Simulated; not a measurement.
# Al$_{2}$O$_{3}$: geometry relaxation (part 1 of 2)

System: Al$_{2}$O$_{3}$ (P1, 10 atoms in the cell).
Method: DFT LDA, scalar-relativistic, plane waves, PAW, no spin polarisation.

The structure derives from a Materials Project entry. It belongs to a series of runs on one base structure; here: all Al atoms moved 0.2 A in one direction; relaxed back.

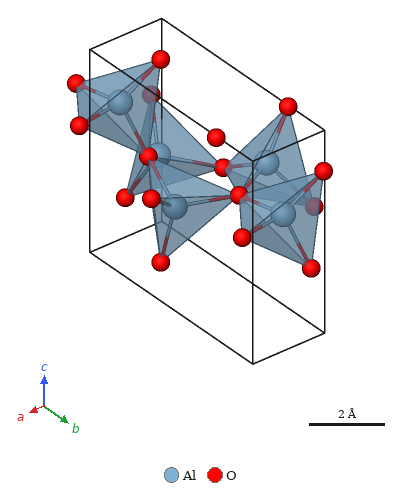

The structure as given in the input (polyhedral view of the reduced cell, seen slightly off an axis; polyhedra are completed across the faces of the cell). An atom can appear more than once, as a periodic image.

### Summary

| quantity | value |
| --- | --- |
| outcome | converged |
| space group (tolerance 0.01 Å) | P1 (1) → Cmc2₁ (36) |
| electrons treated | 48 |
| free energy | −5398.0956 eV |
| Fermi energy | 4.619 eV |
| gap on the k-point mesh | 4.28 eV |
| pressure | −0.01 GPa |
| final volume | 128.80 Å³ |
| largest force (length of the vector) at the end | 0.001 eV/Å |
| final cell | a = 5.539 Å, b = 5.539 Å, c = 4.890 Å, α = 90.00°, β = 90.00°, γ = 59.14° |
| hardware | 2 threads of Arm Neoverse V1, 24 GiB of memory available, shared host |
| wall time | 3.4 min (CPU time 6.7 min) |
| peak memory | 0.62 GiB |

### Input
```yaml
crystal:
  lattice:
    - [4.8171771716, -2.7339358545, 0.0]
    - [4.8171771716, 2.7339358545, 0.0]
    - [0.0, 0.0, 4.8892922814]
  atoms:
    - { symbol: Al, position: [0.9964557829, 0.6822764174, 0.9113765468] }
    - { symbol: Al, position: [0.3318280413, 0.0176486758, 0.9113765468] }
    - { symbol: Al, position: [0.6739516929, 1.0047805074, 0.4113765468] }
    - { symbol: Al, position: [0.0093239513, 0.3401527658, 0.4113765468] }
    - { symbol: O, position: [0.7787484647, 0.2118485628, 0.5054437054] }
    - { symbol: O, position: [0.8966604723, 0.651830522, 0.5997716006] }
    - { symbol: O, position: [0.3387665055, 0.0939365552, 0.5997716006] }
    - { symbol: O, position: [0.6573803383, 0.891110656, 0.0997716006] }
    - { symbol: O, position: [0.0994863715, 0.3332166892, 0.0997716006] }
    - { symbol: O, position: [0.2173983791, 0.7731986484, 1.0054437054] }
basis:
  ecutwfc: 420
kpoints:
  mp_grid: { grid: [6, 6, 6] }
hamiltonian:
  xc: lda
scf:
  occupations: { method: gaussian, width: 0.05 }
output:
  forces: true
  stress: true
  eigenvalues: true
relax:
  adjacent_minimum: "off"
  f_tol: 0.01
  max_steps: 80
  cell: { stress_tol: 0.1 }
```

Launch command:
```bash
dft run input.yaml --threads 2 --pin off --max-ram 5120MiB --backend cpu --events-out ev --progress --plain --runs-dir out
```

### Log
```
Engine: dft, aarch64-unknown-linux-gnu
Pseudopotentials: kind: paw
Pseudopotential: Al, paw, valence charge 3, recommended cutoff 420 eV (normal), Al.paw
Pseudopotential: O, paw, valence charge 6, recommended cutoff 420 eV (normal), O.paw
Functional definition: SPW92
  exchange = slater_x
  correlation = pw_c
Crystal: 10 atoms, lattice volume = 128.783 Å³
Basis set: ecut = 420 eV, 2509 PW (Γ)
Bands: 34, of which v1, the nominal top of the filled ones, is band 24 counted from 1 (23 counted from 0)
Symmetry: 1 space group operations
Space group: P1 (ITA 1), of the structure as read, at distance tolerance 5.0e-5 Å
k-points: 112 of 216 (time reversal used)
Non-local potential: Al, projectors of the file, l = 0: 2, l = 1: 2, l = 2: 1
Non-local potential: O, projectors of the file, l = 0: 2, l = 1: 2, l = 2: 1
PAW form: soft (Blöchl's): semilocal exchange-correlation on the pseudo side does not see the compensation charge
PAW frozen core: Al, regenerated for the run's functional, and the local potential with it (the file was generated under x = pbe(κ = 0.804, μ = 0.2195149727645171), c = pbe(β = 0.06672455060314922))
PAW frozen core: O, regenerated for the run's functional, and the local potential with it (the file was generated under x = pbe(κ = 0.804, μ = 0.2195149727645171), c = pbe(β = 0.06672455060314922))
PAW one-centre angular grid: Al, 110 points (default); XC on 64 Gauss nodes
PAW one-centre angular grid: O, 110 points (default); XC on 64 Gauss nodes
Initial density: superposition of atomic densities (neutral atoms: chi_scale 0, normalization atom), corrected by the library's trained network
Initial wavefunctions: pseudopotential atomic-orbital guess
Functional: x = slater, c = lda
SCF iter   1: F=—  HF=-5396.350151 eV  |F-HF|=—  |Δ(HF+E_count)|=         —  Δρ=1.28e-2  dr2=2.01e-1  ethr=1.77e-3  ⟨swp⟩=6.7  Hψ=19722  notcnv=0  defer=77
preconditioner: auto → Resta (q_TF=auto, 2.314 Å⁻¹)  ε∞=3.2  [insulator: Δε(μ)=3.893 eV  Ē_g=15.129 eV  σ=0.050 eV  W_gap=1.00  n_scr=26 (ndim 8)  ℏωp=22.7 eV  f_vac=0.115  D(μ)=0.00/eV (n_scr^D=0)  ε∞_Penn≈3.2]
SCF iter   2: F=—  HF=-5396.292172 eV  |F-HF|=—  |Δ(HF+E_count)|=   5.80e-2  Δρ=3.79e-3  dr2=6.96e-3  ethr=4.18e-4  ⟨swp⟩=2.7  Hψ=7807  notcnv=0  defer=287
SCF iter   3: F=—  HF=-5396.290366 eV  |F-HF|=—  |Δ(HF+E_count)|=   1.81e-3  Δρ=1.63e-3  dr2=2.30e-3  ethr=1.45e-5  ⟨swp⟩=2.3  Hψ=5160  notcnv=0  defer=287
SCF iter   4: F=—  HF=-5396.290134 eV  |F-HF|=—  |Δ(HF+E_count)|=   2.31e-4  Δρ=1.13e-3  dr2=1.32e-3  ethr=4.79e-6  ⟨swp⟩=2.4  Hψ=5037  notcnv=0  defer=287
SCF iter   5: F=—  HF=-5396.289809 eV  |F-HF|=—  |Δ(HF+E_count)|=   3.25e-4  Δρ=2.38e-4  dr2=7.69e-5  ethr=2.75e-6  ⟨swp⟩=2.9  Hψ=5627  notcnv=0  defer=287
SCF iter   6: F=—  HF=-5396.289813 eV  |F-HF|=—  |Δ(HF+E_count)|=   3.21e-6  Δρ=3.96e-5  dr2=2.77e-6  ethr=1.60e-7  ⟨swp⟩=2.8  Hψ=5544  notcnv=0  defer=287
SCF iter   7: F=—  HF=-5396.289813 eV  |F-HF|=—  |Δ(HF+E_count)|=   7.25e-7  Δρ=2.87e-5  dr2=8.65e-7  ethr=5.78e-9  ⟨swp⟩=2.0  Hψ=5751  notcnv=0  defer=287
SCF iter   8: F=-5396.289813 eV  HF=-5396.289813 eV  |F-HF|=6.09e-9  |Δ(HF+E_count)|=   1.60e-7  Δρ=5.82e-6  dr2=4.03e-8  ethr=2.08e-10  ⟨swp⟩=9.5  Hψ=18789  notcnv=0
SCF 1 converged in 8 iterations: F = -5396.289813 eV  dr2 = 4.03e-8
  greatest PAW one-centre occupation: 0.858 electrons in one spin orbital (limit 2), on the O atom at site 8 (counted from 0), in its partial waves of l = 0
relax step   1: F+E_penalty+E_count = -5396.28981313 eV  Δ(F+E_penalty+E_count) = +0.000e0 eV  max|allowed force component| = 5.475e0 eV/Å  Δτ_max = 0.0000 Å  P = +4.229 GPa  Ω = 128.783 Å³  (8 SCF iters, dr2 threshold 1.00e-7 eV, accepted)
Crystal: 10 atoms, lattice volume = 128.334 Å³
Basis set: ecut = 420 eV, 2501 PW (Γ)
Initial density: handed on by an earlier stage of this run
Initial wavefunctions: those handed on with the density
iter 1 solved again at ethr=7.83e-5 eV; its pass at ethr=3.10e-3 eV (dr2=3.76e-2 eV) is discarded
SCF iter   1: F=—  HF=-5397.157383 eV  |F-HF|=—  |Δ(HF+E_count)|=         —  Δρ=6.18e-3  dr2=3.76e-2  ethr=7.83e-5  ⟨swp⟩=2.2  Hψ=19565  notcnv=0
preconditioner: auto → Resta (q_TF=auto, 2.316 Å⁻¹)  ε∞=3.2  [insulator: Δε(μ)=4.122 eV  Ē_g=15.275 eV  σ=0.050 eV  W_gap=1.00  n_scr=26 (ndim 8)  ℏωp=22.7 eV  f_vac=0.105  D(μ)=0.00/eV (n_scr^D=0)  ε∞_Penn≈3.2]
SCF iter   2: F=—  HF=-5397.143475 eV  |F-HF|=—  |Δ(HF+E_count)|=   1.39e-2  Δρ=2.66e-3  dr2=7.50e-3  ethr=7.83e-5  ⟨swp⟩=2.5  Hψ=6151  notcnv=0
SCF iter   3: F=—  HF=-5397.140496 eV  |F-HF|=—  |Δ(HF+E_count)|=   2.98e-3  Δρ=1.38e-3  dr2=1.81e-3  ethr=1.56e-5  ⟨swp⟩=2.1  Hψ=5802  notcnv=0
SCF iter   4: F=—  HF=-5397.140027 eV  |F-HF|=—  |Δ(HF+E_count)|=   4.68e-4  Δρ=2.58e-4  dr2=6.47e-5  ethr=3.78e-6  ⟨swp⟩=2.0  Hψ=5936  notcnv=0
SCF iter   5: F=—  HF=-5397.140017 eV  |F-HF|=—  |Δ(HF+E_count)|=   9.93e-6  Δρ=1.15e-4  dr2=1.41e-5  ethr=1.35e-7  ⟨swp⟩=3.0  Hψ=6496  notcnv=0
SCF iter   6: F=—  HF=-5397.140014 eV  |F-HF|=—  |Δ(HF+E_count)|=   3.23e-6  Δρ=2.51e-5  dr2=1.00e-6  ethr=2.08e-9  ⟨swp⟩=5.6  Hψ=20876  notcnv=0
SCF iter   7: F=-5397.140014 eV  HF=-5397.140014 eV  |F-HF|=1.21e-7  |Δ(HF+E_count)|=   5.15e-8  Δρ=1.35e-5  dr2=1.85e-7  ethr=2.08e-9  ⟨swp⟩=5.0  Hψ=14578  notcnv=0
SCF 2 converged in 7 iterations: F = -5397.140014 eV  dr2 = 1.85e-7
  greatest PAW one-centre occupation: 0.857 electrons in one spin orbital (limit 2), on the O atom at site 4 (counted from 0), in its partial waves of l = 0
relax step   2: F+E_penalty+E_count = -5397.14001411 eV  Δ(F+E_penalty+E_count) = -8.502e-1 eV  max|allowed force component| = 3.583e0 eV/Å  Δτ_max = 0.0330 Å  P = +1.940 GPa  Ω = 128.334 Å³  energy of the carried Pulay correction = +2.081e-3 eV  (7 SCF iters, dr2 threshold 1.00e-6 eV, accepted)
Crystal: 10 atoms, lattice volume = 128.312 Å³
Basis set: ecut = 420 eV, 2499 PW (Γ)
iter 1 solved again at ethr=7.55e-4 eV; its pass at ethr=3.10e-3 eV (dr2=3.62e-1 eV) is discarded
SCF iter   1: F=—  HF=-5398.133746 eV  |F-HF|=—  |Δ(HF+E_count)|=         —  Δρ=1.81e-2  dr2=3.63e-1  ethr=7.55e-4  ⟨swp⟩=1.9  Hψ=23222  notcnv=0
preconditioner: auto → Resta (q_TF=auto, 2.316 Å⁻¹)  ε∞=3.1  [insulator: Δε(μ)=4.371 eV  Ē_g=15.515 eV  σ=0.050 eV  W_gap=1.00  n_scr=26 (ndim 8)  ℏωp=22.7 eV  f_vac=0.121  D(μ)=0.00/eV (n_scr^D=0)  ε∞_Penn≈3.1]
SCF iter   2: F=—  HF=-5398.018037 eV  |F-HF|=—  |Δ(HF+E_count)|=   1.16e-1  Δρ=8.59e-3  dr2=9.18e-2  ethr=7.55e-4  ⟨swp⟩=3.0  Hψ=6685  notcnv=0
SCF iter   3: F=—  HF=-5397.989724 eV  |F-HF|=—  |Δ(HF+E_count)|=   2.83e-2  Δρ=4.45e-3  dr2=2.03e-2  ethr=1.91e-4  ⟨swp⟩=2.4  Hψ=6871  notcnv=0
SCF iter   4: F=—  HF=-5397.984856 eV  |F-HF|=—  |Δ(HF+E_count)|=   4.87e-3  Δρ=9.51e-4  dr2=1.00e-3  ethr=4.23e-5  ⟨swp⟩=2.0  Hψ=7722  notcnv=0  defer=150
SCF iter   5: F=—  HF=-5397.984881 eV  |F-HF|=—  |Δ(HF+E_count)|=   2.46e-5  Δρ=2.94e-4  dr2=9.29e-5  ethr=2.09e-6  ⟨swp⟩=2.8  Hψ=5549  notcnv=0  defer=150
SCF iter   6: F=—  HF=-5397.984879 eV  |F-HF|=—  |Δ(HF+E_count)|=   2.05e-6  Δρ=1.05e-4  dr2=1.20e-5  ethr=1.94e-7  ⟨swp⟩=2.1  Hψ=5680  notcnv=0  defer=150
SCF iter   7: F=-5397.984882 eV  HF=-5397.984882 eV  |F-HF|=1.89e-7  |Δ(HF+E_count)|=   3.54e-6  Δρ=2.67e-5  dr2=8.36e-7  ethr=2.08e-9  ⟨swp⟩=8.8  Hψ=21037  notcnv=0
SCF 3 converged in 7 iterations: F = -5397.984882 eV  dr2 = 8.36e-7
  greatest PAW one-centre occupation: 0.856 electrons in one spin orbital (limit 2), on the O atom at site 9 (counted from 0), in its partial waves of l = 0
relax step   3: F+E_penalty+E_count = -5397.98488248 eV  Δ(F+E_penalty+E_count) = -8.449e-1 eV  max|allowed force component| = 5.087e-1 eV/Å  Δτ_max = 0.1921 Å  P = +2.336 GPa  Ω = 128.312 Å³  energy of the carried Pulay correction = +2.182e-3 eV  (7 SCF iters, dr2 threshold 1.00e-6 eV, accepted)
Crystal: 10 atoms, lattice volume = 128.407 Å³
Basis set: ecut = 420 eV, 2503 PW (Γ)
iter 1 solved again at ethr=1.71e-4 eV; its pass at ethr=3.10e-3 eV (dr2=8.23e-2 eV) is discarded
SCF iter   1: F=—  HF=-5398.124836 eV  |F-HF|=—  |Δ(HF+E_count)|=         —  Δρ=8.25e-3  dr2=8.28e-2  ethr=1.71e-4  ⟨swp⟩=2.7  Hψ=20921  notcnv=0
preconditioner: auto → Resta (q_TF=auto, 2.316 Å⁻¹)  ε∞=3.2  [insulator: Δε(μ)=4.359 eV  Ē_g=15.400 eV  σ=0.050 eV  W_gap=1.00  n_scr=26 (ndim 8)  ℏωp=22.7 eV  f_vac=0.109  D(μ)=0.00/eV (n_scr^D=0)  ε∞_Penn≈3.2]
SCF iter   2: F=—  HF=-5398.102371 eV  |F-HF|=—  |Δ(HF+E_count)|=   2.25e-2  Δρ=4.26e-3  dr2=2.25e-2  ethr=1.71e-4  ⟨swp⟩=2.5  Hψ=5961  notcnv=0
SCF iter   3: F=—  HF=-5398.096700 eV  |F-HF|=—  |Δ(HF+E_count)|=   5.67e-3  Δρ=2.60e-3  dr2=6.88e-3  ethr=4.68e-5  ⟨swp⟩=2.5  Hψ=6820  notcnv=0
SCF iter   4: F=—  HF=-5398.095043 eV  |F-HF|=—  |Δ(HF+E_count)|=   1.66e-3  Δρ=3.85e-4  dr2=1.48e-4  ethr=1.43e-5  ⟨swp⟩=2.1  Hψ=5997  notcnv=0
SCF iter   5: F=—  HF=-5398.095066 eV  |F-HF|=—  |Δ(HF+E_count)|=   2.37e-5  Δρ=1.15e-4  dr2=1.37e-5  ethr=3.08e-7  ⟨swp⟩=2.7  Hψ=6423  notcnv=0
SCF iter   6: F=—  HF=-5398.095068 eV  |F-HF|=—  |Δ(HF+E_count)|=   1.63e-6  Δρ=5.35e-5  dr2=2.98e-6  ethr=2.85e-8  ⟨swp⟩=2.0  Hψ=5694  notcnv=0
SCF iter   7: F=-5398.095068 eV  HF=-5398.095068 eV  |F-HF|=4.58e-8  |Δ(HF+E_count)|=   1.92e-7  Δρ=1.12e-5  dr2=1.60e-7  ethr=2.08e-9  ⟨swp⟩=8.2  Hψ=18991  notcnv=0
SCF 4 converged in 7 iterations: F = -5398.095068 eV  dr2 = 1.60e-7
relax step   4: F+E_penalty+E_count = -5398.09506811 eV  Δ(F+E_penalty+E_count) = -1.102e-1 eV  max|allowed force component| = 3.658e-2 eV/Å  Δτ_max = 0.1057 Å  P = +0.574 GPa  Ω = 128.407 Å³  energy of the carried Pulay correction = +1.742e-3 eV  (7 SCF iters, dr2 threshold 1.00e-6 eV, accepted)
Crystal: 10 atoms, lattice volume = 128.772 Å³
iter 1 solved again at ethr=5.17e-6 eV; its pass at ethr=3.10e-3 eV (dr2=2.48e-3 eV) is discarded
SCF iter   1: F=—  HF=-5398.096622 eV  |F-HF|=—  |Δ(HF+E_count)|=         —  Δρ=1.37e-3  dr2=2.64e-3  ethr=5.17e-6  ⟨swp⟩=2.9  Hψ=18438  notcnv=0
preconditioner: auto → Resta (q_TF=auto, 2.315 Å⁻¹)  ε∞=3.2  [insulator: Δε(μ)=4.275 eV  Ē_g=15.370 eV  σ=0.050 eV  W_gap=1.00  n_scr=26 (ndim 8)  ℏωp=22.7 eV  f_vac=0.112  D(μ)=0.00/eV (n_scr^D=0)  ε∞_Penn≈3.2]
SCF iter   2: F=—  HF=-5398.095788 eV  |F-HF|=—  |Δ(HF+E_count)|=   8.34e-4  Δρ=6.42e-4  dr2=6.27e-4  ethr=5.17e-6  ⟨swp⟩=2.6  Hψ=5864  notcnv=0
SCF iter   3: F=—  HF=-5398.095568 eV  |F-HF|=—  |Δ(HF+E_count)|=   2.20e-4  Δρ=2.92e-4  dr2=9.55e-5  ethr=1.31e-6  ⟨swp⟩=2.7  Hψ=5770  notcnv=0
SCF iter   4: F=—  HF=-5398.095542 eV  |F-HF|=—  |Δ(HF+E_count)|=   2.60e-5  Δρ=5.94e-5  dr2=4.07e-6  ethr=1.99e-7  ⟨swp⟩=2.0  Hψ=5824  notcnv=0
SCF iter   5: F=—  HF=-5398.095543 eV  |F-HF|=—  |Δ(HF+E_count)|=   5.99e-7  Δρ=3.28e-5  dr2=1.11e-6  ethr=2.08e-9  ⟨swp⟩=7.3  Hψ=18753  notcnv=0
SCF iter   6: F=-5398.095543 eV  HF=-5398.095543 eV  |F-HF|=2.18e-8  |Δ(HF+E_count)|=   1.57e-7  Δρ=9.21e-6  dr2=1.02e-7  ethr=2.08e-9  ⟨swp⟩=5.0  Hψ=14381  notcnv=0
SCF 5 converged in 6 iterations: F = -5398.095543 eV  dr2 = 1.02e-7
  greatest PAW one-centre occupation: 0.856 electrons in one spin orbital (limit 2), on the O atom at site 4 (counted from 0), in its partial waves of l = 0
relax step   5: F+E_penalty+E_count = -5398.09554279 eV  Δ(F+E_penalty+E_count) = -4.747e-4 eV  max|allowed force component| = 1.844e-2 eV/Å  Δτ_max = 0.0165 Å  P = +0.013 GPa  Ω = 128.772 Å³  energy of the carried Pulay correction = +5.065e-5 eV  (6 SCF iters, dr2 threshold 1.00e-6 eV, accepted)
Crystal: 10 atoms, lattice volume = 128.798 Å³
iter 1 solved again at ethr=3.17e-7 eV; its pass at ethr=3.10e-3 eV (dr2=1.52e-4 eV) is discarded
SCF iter   1: F=—  HF=-5398.095603 eV  |F-HF|=—  |Δ(HF+E_count)|=         —  Δρ=3.59e-4  dr2=1.59e-4  ethr=3.17e-7  ⟨swp⟩=2.0  Hψ=16648  notcnv=0
preconditioner: auto → Resta (q_TF=auto, 2.314 Å⁻¹)  ε∞=3.2  [insulator: Δε(μ)=4.280 eV  Ē_g=15.374 eV  σ=0.050 eV  W_gap=1.00  n_scr=26 (ndim 8)  ℏωp=22.7 eV  f_vac=0.111  D(μ)=0.00/eV (n_scr^D=0)  ε∞_Penn≈3.2]
SCF iter   2: F=—  HF=-5398.095558 eV  |F-HF|=—  |Δ(HF+E_count)|=   4.48e-5  Δρ=1.84e-4  dr2=4.22e-5  ethr=3.17e-7  ⟨swp⟩=2.0  Hψ=5824  notcnv=0
SCF iter   3: F=—  HF=-5398.095545 eV  |F-HF|=—  |Δ(HF+E_count)|=   1.27e-5  Δρ=9.71e-5  dr2=9.28e-6  ethr=8.78e-8  ⟨swp⟩=2.5  Hψ=5805  notcnv=0
SCF iter   4: F=—  HF=-5398.095543 eV  |F-HF|=—  |Δ(HF+E_count)|=   2.33e-6  Δρ=1.70e-5  dr2=2.88e-7  ethr=1.93e-8  ⟨swp⟩=2.6  Hψ=6127  notcnv=0
SCF iter   5: F=—  HF=-5398.095543 eV  |F-HF|=—  |Δ(HF+E_count)|=   3.15e-8  Δρ=7.22e-6  dr2=4.93e-8  ethr=6.00e-10  ⟨swp⟩=2.1  Hψ=5521  notcnv=0
SCF iter   6: F=-5398.095543 eV  HF=-5398.095543 eV  |F-HF|=2.50e-9  |Δ(HF+E_count)|=   3.01e-9  Δρ=2.01e-6  dr2=4.80e-9  ethr=6.65e-11  ⟨swp⟩=5.4  Hψ=13923  notcnv=0
SCF 6 converged in 6 iterations: F = -5398.095543 eV  dr2 = 4.80e-9
relax step   6: F+E_penalty+E_count = -5398.09554305 eV  Δ(F+E_penalty+E_count) = -2.623e-7 eV  max|allowed force component| = 1.011e-3 eV/Å  Δτ_max = 0.0040 Å  P = -0.016 GPa  Ω = 128.798 Å³  energy of the carried Pulay correction = -7.265e-5 eV  (6 SCF iters, dr2 threshold 3.19e-8 eV, accepted)
Initial wavefunctions: pseudopotential atomic-orbital guess (no wavefunctions were taken with the density)
iter 1 solved again at ethr=2.02e-7 eV; its pass at ethr=3.10e-3 eV (dr2=9.71e-5 eV) is discarded
SCF iter   1: F=—  HF=-5398.095614 eV  |F-HF|=—  |Δ(HF+E_count)|=         —  Δρ=2.75e-6  dr2=5.77e-9  ethr=2.02e-7  ⟨swp⟩=3.0  Hψ=30266  notcnv=0
eigensolver tolerance schedule: the retry pair's looser diagonalisation over-reported the residual by 16831.22 of it (diagonalisation noise at an unbounded share of the residual, at the tolerance the schedule requests for it); recorded, not acted on — ethr = c·dr2/N_el stays at c = 1.0e-1
preconditioner: auto → Resta (q_TF=auto, 2.314 Å⁻¹)  ε∞=3.2  [insulator: Δε(μ)=4.279 eV  Ē_g=15.375 eV  σ=0.050 eV  W_gap=1.00  n_scr=26 (ndim 8)  ℏωp=22.7 eV  f_vac=0.111  D(μ)=0.00/eV (n_scr^D=0)  ε∞_Penn≈3.2]
SCF iter   2: F=—  HF=-5398.095615 eV  |F-HF|=—  |Δ(HF+E_count)|=   5.13e-7  Δρ=1.59e-6  dr2=2.09e-9  ethr=1.20e-11  ⟨swp⟩=3.0  Hψ=7730  notcnv=0
SCF iter   3: F=—  HF=-5398.095615 eV  |F-HF|=—  |Δ(HF+E_count)|=   1.43e-9  Δρ=8.52e-7  dr2=8.96e-10  ethr=4.36e-12  ⟨swp⟩=2.4  Hψ=6018  notcnv=0
SCF iter   4: F=-5398.095615 eV  HF=-5398.095615 eV  |F-HF|=2.36e-11  |Δ(HF+E_count)|=  2.03e-10  Δρ=2.81e-7  dr2=6.42e-11  ethr=1.00e-12  ⟨swp⟩=6.2  Hψ=13546  notcnv=0
SCF 7 converged in 4 iterations: F = -5398.095615 eV  dr2 = 6.42e-11
relax step   7: F+E_penalty+E_count = -5398.09561463 eV  Δ(F+E_penalty+E_count) = -7.158e-5 eV  max|allowed force component| = 1.005e-3 eV/Å  Δτ_max = 0.0000 Å  P = -0.014 GPa  Ω = 128.798 Å³  stress off target by 2.73e-2 GPa  SCF on the basis re-selected at this cell (its energy is not comparable with the rows above)  (4 SCF iters)
```

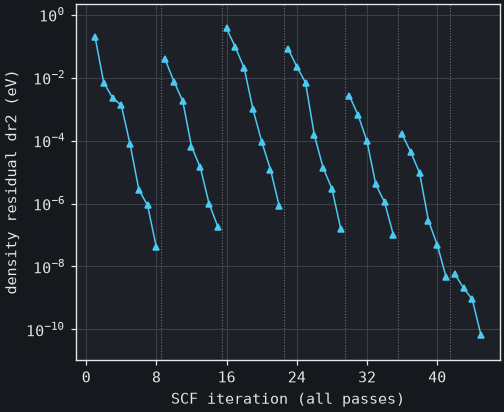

Convergence of the self-consistent field: density residual dr2 against the SCF iteration. The dotted lines part the SCF passes of the relaxation: geometry steps, rejected trials and re-solves on a re-selected basis. The 7 passes take 4 to 8 iterations each, 45 in all.
